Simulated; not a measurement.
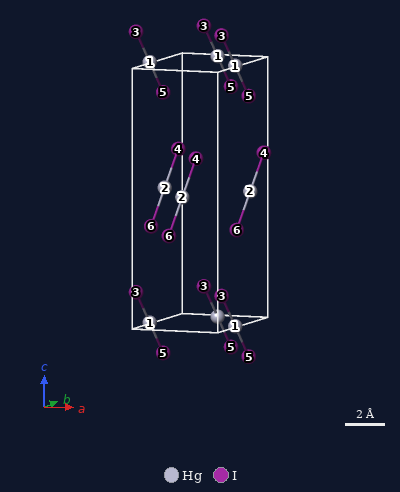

Figure 1. The input geometry (ball-and-stick view of the cell 2 times as large as that of the calculation, set on its symmetry axes, seen slightly off an axis; atoms are numbered from 1 in the order of the input). An atom can appear more than once, as a periodic image.

## Run report: HgI2, geometry relaxation (part 1 of 4)

- system: HgI2 (Cmc2₁, 6 atoms in the cell)
- method: DFT PBEsol, scalar-relativistic, plane waves, PAW, no spin polarisation

The structure derives from an entry of the Crystallography Open Database. It belongs to a series of runs on one base structure; here: elastic and piezoelectric constants, atoms relaxed. Figures and captions count atoms from 1; the log counts them from 0 in places.

Log:
```
Engine: dft, x86_64-unknown-linux-gnu
Pseudopotentials: kind: paw
Pseudopotential: Hg, paw, valence charge 20, recommended cutoff 420 eV (normal), Hg.paw
Pseudopotential: I, paw, valence charge 17, recommended cutoff 420 eV (normal), I.paw
Functional definition: PBEsol
  exchange = pbesol_x
  correlation = pbesol_c
Crystal: 6 atoms, lattice volume = 231.526 Å³
Basis set: ecut = 420 eV, 4535 PW (Γ), exchange–correlation on 60×60×192 points (8 copies of the dense FFT grid, shifted against one another)
Bands: 65, of which v1, the nominal top of the filled ones, is band 54 counted from 1 (53 counted from 0)
Symmetry: 4 space group operations
Space group: Cmc21 (ITA 36), of the structure as read, at distance tolerance 6.1e-5 Å
k-points: 42 of 128
Non-local potential: Hg, projectors of the file, l = 0: 3, l = 1: 2, l = 2: 2, l = 3: 1
Non-local potential: I, projectors of the file, l = 0: 2, l = 1: 2, l = 2: 2, l = 3: 2
PAW form: soft (Blöchl's): semilocal exchange-correlation on the pseudo side does not see the compensation charge
PAW frozen core: Hg, regenerated for the run's functional, and the local potential with it (the file was generated under x = pbe(κ = 0.804, μ = 0.2195149727645171), c = pbe(β = 0.06672455060314922))
PAW frozen core: I, regenerated for the run's functional, and the local potential with it (the file was generated under x = pbe(κ = 0.804, μ = 0.2195149727645171), c = pbe(β = 0.06672455060314922))
PAW one-centre angular grid: Hg, 590 points (default); XC on 64 Gauss nodes
PAW one-centre angular grid: I, 590 points (default); XC on 64 Gauss nodes
Initial density: superposition of atomic densities (neutral atoms: chi_scale 0, normalization atom), corrected by the library's trained network
Initial wavefunctions: pseudopotential atomic-orbital guess
Functional: x = pbesol(κ = 0.804, μ = 0.12345679012345678), c = pbesol(β = 0.046)
SCF iter   1: F=—  HF=-57066.754151 eV  |F-HF|=—  |Δ(HF+E_count)|=         —  Δρ=2.20e-3  dr2=9.46e-3  ethr=1.77e-3  ⟨swp⟩=5.2  Hψ=8993  notcnv=0  defer=366
preconditioner: auto → Resta (q_TF=auto, 2.403 Å⁻¹)  ε∞=3.8  [insulator: Δε(μ)=1.758 eV  Ē_g=10.601 eV  n_scr=52 (ndim 8)  ℏωp=17.6 eV  f_vac=0.146  ε∞_Penn≈3.8]
SCF iter   2: F=—  HF=-57066.754255 eV  |F-HF|=—  |Δ(HF+E_count)|=   1.05e-4  Δρ=1.17e-3  dr2=3.88e-3  ethr=8.75e-6  ⟨swp⟩=4.0  Hψ=6238  notcnv=0  defer=378
SCF iter   3: F=—  HF=-57066.753920 eV  |F-HF|=—  |Δ(HF+E_count)|=   3.35e-4  Δρ=3.26e-4  dr2=4.20e-4  ethr=3.59e-6  ⟨swp⟩=3.0  Hψ=3783  notcnv=0  defer=378
SCF iter   4: F=—  HF=-57066.753933 eV  |F-HF|=—  |Δ(HF+E_count)|=   1.26e-5  Δρ=1.26e-4  dr2=5.27e-5  ethr=3.89e-7  ⟨swp⟩=2.9  Hψ=4275  notcnv=0  defer=378
SCF iter   5: F=—  HF=-57066.753965 eV  |F-HF|=—  |Δ(HF+E_count)|=   3.22e-5  Δρ=3.81e-5  dr2=5.51e-6  ethr=4.88e-8  ⟨swp⟩=2.0  Hψ=3041  notcnv=0  defer=377
SCF iter   6: F=—  HF=-57066.754189 eV  |F-HF|=—  |Δ(HF+E_count)|=   2.24e-4  Δρ=1.02e-5  dr2=3.30e-7  ethr=5.10e-9  ⟨swp⟩=2.0  Hψ=3589  notcnv=0  defer=375
SCF iter   7: F=—  HF=-57066.754190 eV  |F-HF|=—  |Δ(HF+E_count)|=   6.27e-7  Δρ=2.97e-6  dr2=2.79e-8  ethr=3.06e-10  ⟨swp⟩=2.0  Hψ=3618  notcnv=0  defer=375
SCF iter   8: F=—  HF=-57066.754190 eV  |F-HF|=—  |Δ(HF+E_count)|=   4.89e-8  Δρ=1.09e-6  dr2=3.30e-9  ethr=2.58e-11  ⟨swp⟩=2.0  Hψ=4455  notcnv=0  defer=375
SCF iter   9: F=—  HF=-57066.754190 eV  |F-HF|=—  |Δ(HF+E_count)|=   4.58e-9  Δρ=3.43e-7  dr2=3.56e-10  ethr=3.05e-12  ⟨swp⟩=2.0  Hψ=4455  notcnv=0  defer=375
SCF iter  10: F=—  HF=-57066.754190 eV  |F-HF|=—  |Δ(HF+E_count)|=  8.44e-10  Δρ=8.29e-8  dr2=2.82e-11  ethr=3.29e-13 (applied; sched 1.00e-12)  ⟨swp⟩=2.0  Hψ=4287  notcnv=0  defer=375
SCF iter  11: F=—  HF=-57066.754190 eV  |F-HF|=—  |Δ(HF+E_count)|=  7.28e-11  Δρ=3.04e-8  dr2=2.44e-12  ethr=2.61e-14 (applied; sched 1.00e-12)  ⟨swp⟩=2.0  Hψ=4455  notcnv=0  defer=375
SCF iter  12: F=—  HF=-57066.754190 eV  |F-HF|=—  |Δ(HF+E_count)|=  2.91e-11  Δρ=9.94e-9  dr2=3.57e-13  ethr=2.26e-15 (applied; sched 1.00e-12)  ⟨swp⟩=2.0  Hψ=4455  notcnv=0  defer=375
SCF iter  13: F=-57066.754190 eV  HF=-57066.754190 eV  |F-HF|=7.28e-12  |Δ(HF+E_count)|=  7.28e-12  Δρ=2.53e-9  dr2=2.36e-14  ethr=1.00e-12  ⟨swp⟩=16.9  Hψ=15495  notcnv=0
SCF 1 converged in 13 iterations: F = -57066.754190 eV  dr2 = 2.36e-14
  greatest PAW one-centre occupation: 1.000 electrons in one spin orbital (limit 2), on the Hg atom at site 1 (counted from 0), in its partial waves of l = 0
relax step   1: F+E_penalty+E_count = -57066.75418972 eV  Δ(F+E_penalty+E_count) = +0.000e0 eV  max|allowed force component| = 2.254e-3 eV/Å  Δτ_max = 0.0000 Å  (13 SCF iters, accepted)
Initial density: handed on by an earlier stage of this run
Initial wavefunctions: pseudopotential atomic-orbital guess (no wavefunctions were taken with the density)
iter 1 solved again at ethr=6.12e-4 eV; its pass at ethr=3.10e-3 eV (dr2=6.61e-1 eV) is discarded
SCF iter   1: F=—  HF=-57067.023388 eV  |F-HF|=—  |Δ(HF+E_count)|=         —  Δρ=1.94e-2  dr2=6.64e-1  ethr=6.12e-4  ⟨swp⟩=1.0  Hψ=11763  notcnv=0  defer=347
preconditioner: auto → Resta (q_TF=auto, 2.403 Å⁻¹)  ε∞=3.7  [insulator: Δε(μ)=1.789 eV  Ē_g=10.638 eV  n_scr=52 (ndim 8)  ℏωp=17.6 eV  f_vac=0.140  ε∞_Penn≈3.7]
SCF iter   2: F=—  HF=-57066.767350 eV  |F-HF|=—  |Δ(HF+E_count)|=   2.56e-1  Δρ=5.16e-3  dr2=5.57e-2  ethr=6.12e-4  ⟨swp⟩=3.0  Hψ=4627  notcnv=0  defer=378
SCF iter   3: F=—  HF=-57066.750893 eV  |F-HF|=—  |Δ(HF+E_count)|=   1.65e-2  Δρ=9.43e-4  dr2=6.54e-4  ethr=5.16e-5  ⟨swp⟩=3.0  Hψ=4628  notcnv=0  defer=378
SCF iter   4: F=—  HF=-57066.753936 eV  |F-HF|=—  |Δ(HF+E_count)|=   3.04e-3  Δρ=4.34e-4  dr2=1.58e-4  ethr=6.06e-7  ⟨swp⟩=2.0  Hψ=4879  notcnv=0  defer=378
SCF iter   5: F=—  HF=-57066.753967 eV  |F-HF|=—  |Δ(HF+E_count)|=   3.15e-5  Δρ=2.93e-5  dr2=2.83e-6  ethr=1.46e-7  ⟨swp⟩=2.0  Hψ=4205  notcnv=0  defer=378
SCF iter   6: F=—  HF=-57066.754189 eV  |F-HF|=—  |Δ(HF+E_count)|=   2.22e-4  Δρ=1.57e-5  dr2=6.55e-7  ethr=2.62e-9  ⟨swp⟩=2.0  Hψ=4578  notcnv=0  defer=378
SCF iter   7: F=—  HF=-57066.754190 eV  |F-HF|=—  |Δ(HF+E_count)|=   4.35e-7  Δρ=4.85e-6  dr2=6.23e-8  ethr=6.06e-10  ⟨swp⟩=3.0  Hψ=4566  notcnv=0  defer=378
SCF iter   8: F=—  HF=-57066.754190 eV  |F-HF|=—  |Δ(HF+E_count)|=   2.45e-8  Δρ=1.35e-6  dr2=5.46e-9  ethr=5.77e-11  ⟨swp⟩=2.0  Hψ=4459  notcnv=0  defer=378
SCF iter   9: F=—  HF=-57066.754190 eV  |F-HF|=—  |Δ(HF+E_count)|=   5.84e-9  Δρ=3.95e-7  dr2=5.36e-10  ethr=5.05e-12  ⟨swp⟩=2.0  Hψ=3619  notcnv=0  defer=378
SCF iter  10: F=—  HF=-57066.754190 eV  |F-HF|=—  |Δ(HF+E_count)|=  6.48e-10  Δρ=1.70e-7  dr2=9.57e-11  ethr=4.96e-13 (applied; sched 1.00e-12)  ⟨swp⟩=2.0  Hψ=4711  notcnv=0  defer=378
SCF iter  11: F=—  HF=-57066.754190 eV  |F-HF|=—  |Δ(HF+E_count)|=  1.38e-10  Δρ=6.15e-8  dr2=1.30e-11  ethr=8.86e-14 (applied; sched 1.00e-12)  ⟨swp⟩=2.0  Hψ=4711  notcnv=0  defer=378
SCF iter  12: F=—  HF=-57066.754190 eV  |F-HF|=—  |Δ(HF+E_count)|=  1.46e-11  Δρ=1.62e-8  dr2=8.34e-13  ethr=1.21e-14 (applied; sched 1.00e-12)  ⟨swp⟩=2.0  Hψ=4375  notcnv=0  defer=378
SCF iter  13: F=-57066.754190 eV  HF=-57066.754190 eV  |F-HF|=1.46e-11  |Δ(HF+E_count)|=  1.46e-11  Δρ=5.52e-9  dr2=9.41e-14  ethr=1.00e-12  ⟨swp⟩=5.0  Hψ=8975  notcnv=0
SCF 2 converged in 13 iterations: F = -57066.754190 eV  dr2 = 9.41e-14
[... from here on the iterations of each SCF are left out, up to the last one ...]
relax step   2: F+E_penalty+E_count = -57066.75418968 eV  Δ(F+E_penalty+E_count) = +3.709e-8 eV  max|allowed force component| = 1.332e-3 eV/Å  Δτ_max = 0.0035 Å  (13 SCF iters, rejected (line search))
[... from here on the SCF iterations and repeated set-up lines of each step are left out, up to the last step ...]
SCF 3 converged in 10 iterations: F = -57066.754193 eV  dr2 = 2.63e-14
relax step   3: F+E_penalty+E_count = -57066.75419289 eV  Δ(F+E_penalty+E_count) = -3.171e-6 eV  max|allowed force component| = 3.456e-4 eV/Å  Δτ_max = 0.0017 Å  (10 SCF iters, accepted)
SCF 4 converged in 9 iterations: F = -57066.754193 eV  dr2 = 2.83e-14
relax step   4: F+E_penalty+E_count = -57066.75419321 eV  Δ(F+E_penalty+E_count) = -3.168e-7 eV  max|allowed force component| = 2.948e-4 eV/Å  Δτ_max = 0.0008 Å  (9 SCF iters, accepted)
SCF 5 converged in 8 iterations: F = -57066.754193 eV  dr2 = 1.74e-14
relax step   5: F+E_penalty+E_count = -57066.75419327 eV  Δ(F+E_penalty+E_count) = -6.280e-8 eV  max|allowed force component| = 2.328e-5 eV/Å  Δτ_max = 0.0002 Å  (8 SCF iters, accepted)
SCF 6 converged in 10 iterations: F = -57066.754193 eV  dr2 = 2.07e-14
SCF 7 converged in 12 iterations: F = -57066.754142 eV  dr2 = 8.48e-14
relax step   1: F+E_penalty+E_count = -57066.75414234 eV  Δ(F+E_penalty+E_count) = +0.000e0 eV  max|allowed force component| = 4.687e-3 eV/Å  Δτ_max = 0.0000 Å  (12 SCF iters, accepted)
SCF 8 converged in 10 iterations: F = -57066.754147 eV  dr2 = 2.36e-14
relax step   2: F+E_penalty+E_count = -57066.75414691 eV  Δ(F+E_penalty+E_count) = -4.568e-6 eV  max|allowed force component| = 3.145e-3 eV/Å  Δτ_max = 0.0022 Å  (10 SCF iters, accepted)
SCF 9 converged in 9 iterations: F = -57066.754151 eV  dr2 = 7.30e-14
relax step   3: F+E_penalty+E_count = -57066.75415067 eV  Δ(F+E_penalty+E_count) = -3.763e-6 eV  max|allowed force component| = 2.098e-4 eV/Å  Δτ_max = 0.0012 Å  (9 SCF iters, accepted)
SCF 10 converged in 7 iterations: F = -57066.754151 eV  dr2 = 2.88e-14
relax step   4: F+E_penalty+E_count = -57066.75415071 eV  Δ(F+E_penalty+E_count) = -3.584e-8 eV  max|allowed force component| = 1.731e-4 eV/Å  Δτ_max = 0.0001 Å  (7 SCF iters, accepted)
SCF 11 converged in 8 iterations: F = -57066.754151 eV  dr2 = 1.28e-14
relax step   5: F+E_penalty+E_count = -57066.75415074 eV  Δ(F+E_penalty+E_count) = -3.680e-8 eV  max|allowed force component| = 7.260e-5 eV/Å  Δτ_max = 0.0002 Å  (8 SCF iters, accepted)
SCF 12 converged in 6 iterations: F = -57066.754151 eV  dr2 = 7.00e-14
relax step   6: F+E_penalty+E_count = -57066.75415075 eV  Δ(F+E_penalty+E_count) = -1.484e-9 eV  max|allowed force component| = 4.280e-6 eV/Å  Δτ_max = 0.0000 Å  (6 SCF iters, accepted)
SCF 13 converged in 4 iterations: F = -57066.754151 eV  dr2 = 2.09e-14
SCF 14 converged in 13 iterations: F = -57066.754174 eV  dr2 = 8.58e-15
relax step   1: F+E_penalty+E_count = -57066.75417404 eV  Δ(F+E_penalty+E_count) = +0.000e0 eV  max|allowed force component| = 4.615e-3 eV/Å  Δτ_max = 0.0000 Å  (13 SCF iters, accepted)
SCF 15 converged in 10 iterations: F = -57066.754178 eV  dr2 = 3.60e-14
relax step   2: F+E_penalty+E_count = -57066.75417840 eV  Δ(F+E_penalty+E_count) = -4.360e-6 eV  max|allowed force component| = 3.058e-3 eV/Å  Δτ_max = 0.0024 Å  (10 SCF iters, accepted)
SCF 16 converged in 9 iterations: F = -57066.754182 eV  dr2 = 9.56e-14
relax step   3: F+E_penalty+E_count = -57066.75418217 eV  Δ(F+E_penalty+E_count) = -3.773e-6 eV  max|allowed force component| = 2.256e-4 eV/Å  Δτ_max = 0.0014 Å  (9 SCF iters, accepted)
SCF 17 converged in 8 iterations: F = -57066.754182 eV  dr2 = 2.00e-14
relax step   4: F+E_penalty+E_count = -57066.75418225 eV  Δ(F+E_penalty+E_count) = -8.362e-8 eV  max|allowed force component| = 9.193e-5 eV/Å  Δτ_max = 0.0003 Å  (8 SCF iters, accepted)
SCF 18 converged in 7 iterations: F = -57066.754182 eV  dr2 = 4.57e-14
relax step   5: F+E_penalty+E_count = -57066.75418226 eV  Δ(F+E_penalty+E_count) = -6.097e-9 eV  max|allowed force component| = 3.289e-5 eV/Å  Δτ_max = 0.0001 Å  (7 SCF iters, accepted)
SCF 19 converged in 4 iterations: F = -57066.754182 eV  dr2 = 3.44e-14
SCF 20 converged in 12 iterations: F = -57066.754019 eV  dr2 = 5.27e-14
relax step   1: F+E_penalty+E_count = -57066.75401940 eV  Δ(F+E_penalty+E_count) = +0.000e0 eV  max|allowed force component| = 1.473e-2 eV/Å  Δτ_max = 0.0000 Å  (12 SCF iters, accepted)
SCF 21 converged in 11 iterations: F = -57066.754095 eV  dr2 = 3.02e-14
relax step   2: F+E_penalty+E_count = -57066.75409505 eV  Δ(F+E_penalty+E_count) = -7.565e-5 eV  max|allowed force component| = 7.144e-3 eV/Å  Δτ_max = 0.0066 Å  (11 SCF iters, accepted)
SCF 22 converged in 11 iterations: F = -57066.754128 eV  dr2 = 2.41e-14
relax step   3: F+E_penalty+E_count = -57066.75412776 eV  Δ(F+E_penalty+E_count) = -3.271e-5 eV  max|allowed force component| = 2.799e-3 eV/Å  Δτ_max = 0.0050 Å  (11 SCF iters, accepted)
SCF 23 converged in 11 iterations: F = -57066.754141 eV  dr2 = 1.61e-14
relax step   4: F+E_penalty+E_count = -57066.75414122 eV  Δ(F+E_penalty+E_count) = -1.347e-5 eV  max|allowed force component| = 3.213e-3 eV/Å  Δτ_max = 0.0054 Å  (11 SCF iters, accepted)
SCF 24 converged in 9 iterations: F = -57066.754148 eV  dr2 = 4.50e-14
relax step   5: F+E_penalty+E_count = -57066.75414773 eV  Δ(F+E_penalty+E_count) = -6.505e-6 eV  max|allowed force component| = 2.927e-4 eV/Å  Δτ_max = 0.0022 Å  (9 SCF iters, accepted)
SCF 25 converged in 8 iterations: F = -57066.754148 eV  dr2 = 7.12e-14
relax step   6: F+E_penalty+E_count = -57066.75414791 eV  Δ(F+E_penalty+E_count) = -1.801e-7 eV  max|allowed force component| = 5.225e-5 eV/Å  Δτ_max = 0.0004 Å  (8 SCF iters, accepted)
SCF 26 converged in 8 iterations: F = -57066.754148 eV  dr2 = 1.01e-14
relax step   7: F+E_penalty+E_count = -57066.75414792 eV  Δ(F+E_penalty+E_count) = -1.391e-8 eV  max|allowed force component| = 3.345e-5 eV/Å  Δτ_max = 0.0001 Å  (8 SCF iters, accepted)
SCF 27 converged in 4 iterations: F = -57066.754148 eV  dr2 = 5.56e-14
SCF 28 converged in 12 iterations: F = -57066.753997 eV  dr2 = 5.36e-14
relax step   1: F+E_penalty+E_count = -57066.75399729 eV  Δ(F+E_penalty+E_count) = +0.000e0 eV  max|allowed force component| = 1.446e-2 eV/Å  Δτ_max = 0.0000 Å  (12 SCF iters, accepted)
SCF 29 converged in 11 iterations: F = -57066.754075 eV  dr2 = 2.59e-14
relax step   2: F+E_penalty+E_count = -57066.75407453 eV  Δ(F+E_penalty+E_count) = -7.725e-5 eV  max|allowed force component| = 6.784e-3 eV/Å  Δτ_max = 0.0063 Å  (11 SCF iters, accepted)
SCF 30 converged in 11 iterations: F = -57066.754105 eV  dr2 = 1.73e-14
relax step   3: F+E_penalty+E_count = -57066.75410514 eV  Δ(F+E_penalty+E_count) = -3.061e-5 eV  max|allowed force component| = 2.788e-3 eV/Å  Δτ_max = 0.0047 Å  (11 SCF iters, accepted)
SCF 31 converged in 10 iterations: F = -57066.754117 eV  dr2 = 3.99e-14
relax step   4: F+E_penalty+E_count = -57066.75411705 eV  Δ(F+E_penalty+E_count) = -1.190e-5 eV  max|allowed force component| = 2.854e-3 eV/Å  Δτ_max = 0.0025 Å  (10 SCF iters, accepted)
SCF 32 converged in 10 iterations: F = -57066.754125 eV  dr2 = 2.09e-14
relax step   5: F+E_penalty+E_count = -57066.75412504 eV  Δ(F+E_penalty+E_count) = -7.988e-6 eV  max|allowed force component| = 1.702e-4 eV/Å  Δτ_max = 0.0019 Å  (10 SCF iters, accepted)
SCF 33 converged in 8 iterations: F = -57066.754125 eV  dr2 = 1.82e-14
relax step   6: F+E_penalty+E_count = -57066.75412514 eV  Δ(F+E_penalty+E_count) = -1.011e-7 eV  max|allowed force component| = 2.448e-5 eV/Å  Δτ_max = 0.0002 Å  (8 SCF iters, accepted)
SCF 34 converged in 4 iterations: F = -57066.754125 eV  dr2 = 4.91e-14
SCF 35 converged in 12 iterations: F = -57066.754063 eV  dr2 = 2.39e-14
relax step   1: F+E_penalty+E_count = -57066.75406287 eV  Δ(F+E_penalty+E_count) = +0.000e0 eV  max|allowed force component| = 1.716e-2 eV/Å  Δτ_max = 0.0000 Å  (12 SCF iters, accepted)
SCF 36 converged in 11 iterations: F = -57066.754125 eV  dr2 = 3.85e-14
relax step   2: F+E_penalty+E_count = -57066.75412480 eV  Δ(F+E_penalty+E_count) = -6.194e-5 eV  max|allowed force component| = 1.051e-2 eV/Å  Δτ_max = 0.0068 Å  (11 SCF iters, accepted)
SCF 37 converged in 11 iterations: F = -57066.754172 eV  dr2 = 1.39e-14
relax step   3: F+E_penalty+E_count = -57066.75417180 eV  Δ(F+E_penalty+E_count) = -4.700e-5 eV  max|allowed force component| = 1.938e-3 eV/Å  Δτ_max = 0.0044 Å  (11 SCF iters, accepted)
SCF 38 converged in 10 iterations: F = -57066.754174 eV  dr2 = 3.76e-14
relax step   4: F+E_penalty+E_count = -57066.75417361 eV  Δ(F+E_penalty+E_count) = -1.807e-6 eV  max|allowed force component| = 2.324e-3 eV/Å  Δτ_max = 0.0025 Å  (10 SCF iters, accepted)
SCF 39 converged in 9 iterations: F = -57066.754177 eV  dr2 = 4.01e-14
relax step   5: F+E_penalty+E_count = -57066.75417712 eV  Δ(F+E_penalty+E_count) = -3.513e-6 eV  max|allowed force component| = 3.863e-4 eV/Å  Δτ_max = 0.0016 Å  (9 SCF iters, accepted)
SCF 40 converged in 8 iterations: F = -57066.754177 eV  dr2 = 4.37e-14
relax step   6: F+E_penalty+E_count = -57066.75417729 eV  Δ(F+E_penalty+E_count) = -1.672e-7 eV  max|allowed force component| = 6.475e-5 eV/Å  Δτ_max = 0.0004 Å  (8 SCF iters, accepted)
SCF 41 converged in 7 iterations: F = -57066.754177 eV  dr2 = 1.83e-14
relax step   7: F+E_penalty+E_count = -57066.75417730 eV  Δ(F+E_penalty+E_count) = -5.020e-9 eV  max|allowed force component| = 1.070e-5 eV/Å  Δτ_max = 0.0001 Å  (7 SCF iters, accepted)
SCF 42 converged in 4 iterations: F = -57066.754177 eV  dr2 = 5.15e-14
SCF 43 converged in 12 iterations: F = -57066.754028 eV  dr2 = 2.97e-14
relax step   1: F+E_penalty+E_count = -57066.75402848 eV  Δ(F+E_penalty+E_count) = +0.000e0 eV  max|allowed force component| = 1.702e-2 eV/Å  Δτ_max = 0.0000 Å  (12 SCF iters, accepted)
SCF 44 converged in 11 iterations: F = -57066.754095 eV  dr2 = 3.24e-14
relax step   2: F+E_penalty+E_count = -57066.75409522 eV  Δ(F+E_penalty+E_count) = -6.674e-5 eV  max|allowed force component| = 9.981e-3 eV/Å  Δτ_max = 0.0065 Å  (11 SCF iters, accepted)
SCF 45 converged in 10 iterations: F = -57066.754137 eV  dr2 = 9.90e-14
relax step   3: F+E_penalty+E_count = -57066.75413746 eV  Δ(F+E_penalty+E_count) = -4.223e-5 eV  max|allowed force component| = 1.811e-3 eV/Å  Δτ_max = 0.0038 Å  (10 SCF iters, accepted)
SCF 46 converged in 10 iterations: F = -57066.754139 eV  dr2 = 1.93e-14
relax step   4: F+E_penalty+E_count = -57066.75413938 eV  Δ(F+E_penalty+E_count) = -1.927e-6 eV  max|allowed force component| = 1.936e-3 eV/Å  Δτ_max = 0.0019 Å  (10 SCF iters, accepted)
SCF 47 converged in 9 iterations: F = -57066.754142 eV  dr2 = 3.68e-14
relax step   5: F+E_penalty+E_count = -57066.75414215 eV  Δ(F+E_penalty+E_count) = -2.769e-6 eV  max|allowed force component| = 3.580e-4 eV/Å  Δτ_max = 0.0014 Å  (9 SCF iters, accepted)
SCF 48 converged in 9 iterations: F = -57066.754142 eV  dr2 = 2.82e-14
relax step   6: F+E_penalty+E_count = -57066.75414190 eV  Δ(F+E_penalty+E_count) = +2.538e-7 eV  max|allowed force component| = 8.637e-4 eV/Å  Δτ_max = 0.0010 Å  (9 SCF iters, rejected (line search))
SCF 49 converged in 8 iterations: F = -57066.754142 eV  dr2 = 7.28e-14
relax step   7: F+E_penalty+E_count = -57066.75414231 eV  Δ(F+E_penalty+E_count) = -1.530e-7 eV  max|allowed force component| = 1.768e-5 eV/Å  Δτ_max = 0.0005 Å  (8 SCF iters, accepted)
SCF 50 converged in 4 iterations: F = -57066.754142 eV  dr2 = 2.07e-14
SCF 51 converged in 12 iterations: F = -57066.754124 eV  dr2 = 7.15e-14
relax step   1: F+E_penalty+E_count = -57066.75412394 eV  Δ(F+E_penalty+E_count) = +0.000e0 eV  max|allowed force component| = 1.168e-2 eV/Å  Δτ_max = 0.0000 Å  (12 SCF iters, accepted)
SCF 52 converged in 11 iterations: F = -57066.754159 eV  dr2 = 4.50e-14
```

The PBEsol elastic-constant run behind this (6 atoms in its input) needed 8.6 min (wall time) on 8 threads of Intel Xeon 6975P-C (Granite Rapids), with a peak memory of 1.6 GiB. Command: `dft run input.yaml --threads 8 --pin off --max-ram 15360MiB --backend cpu --events-out ev --progress --plain --runs-dir out`. The host was shared with other jobs. The program was a development build.
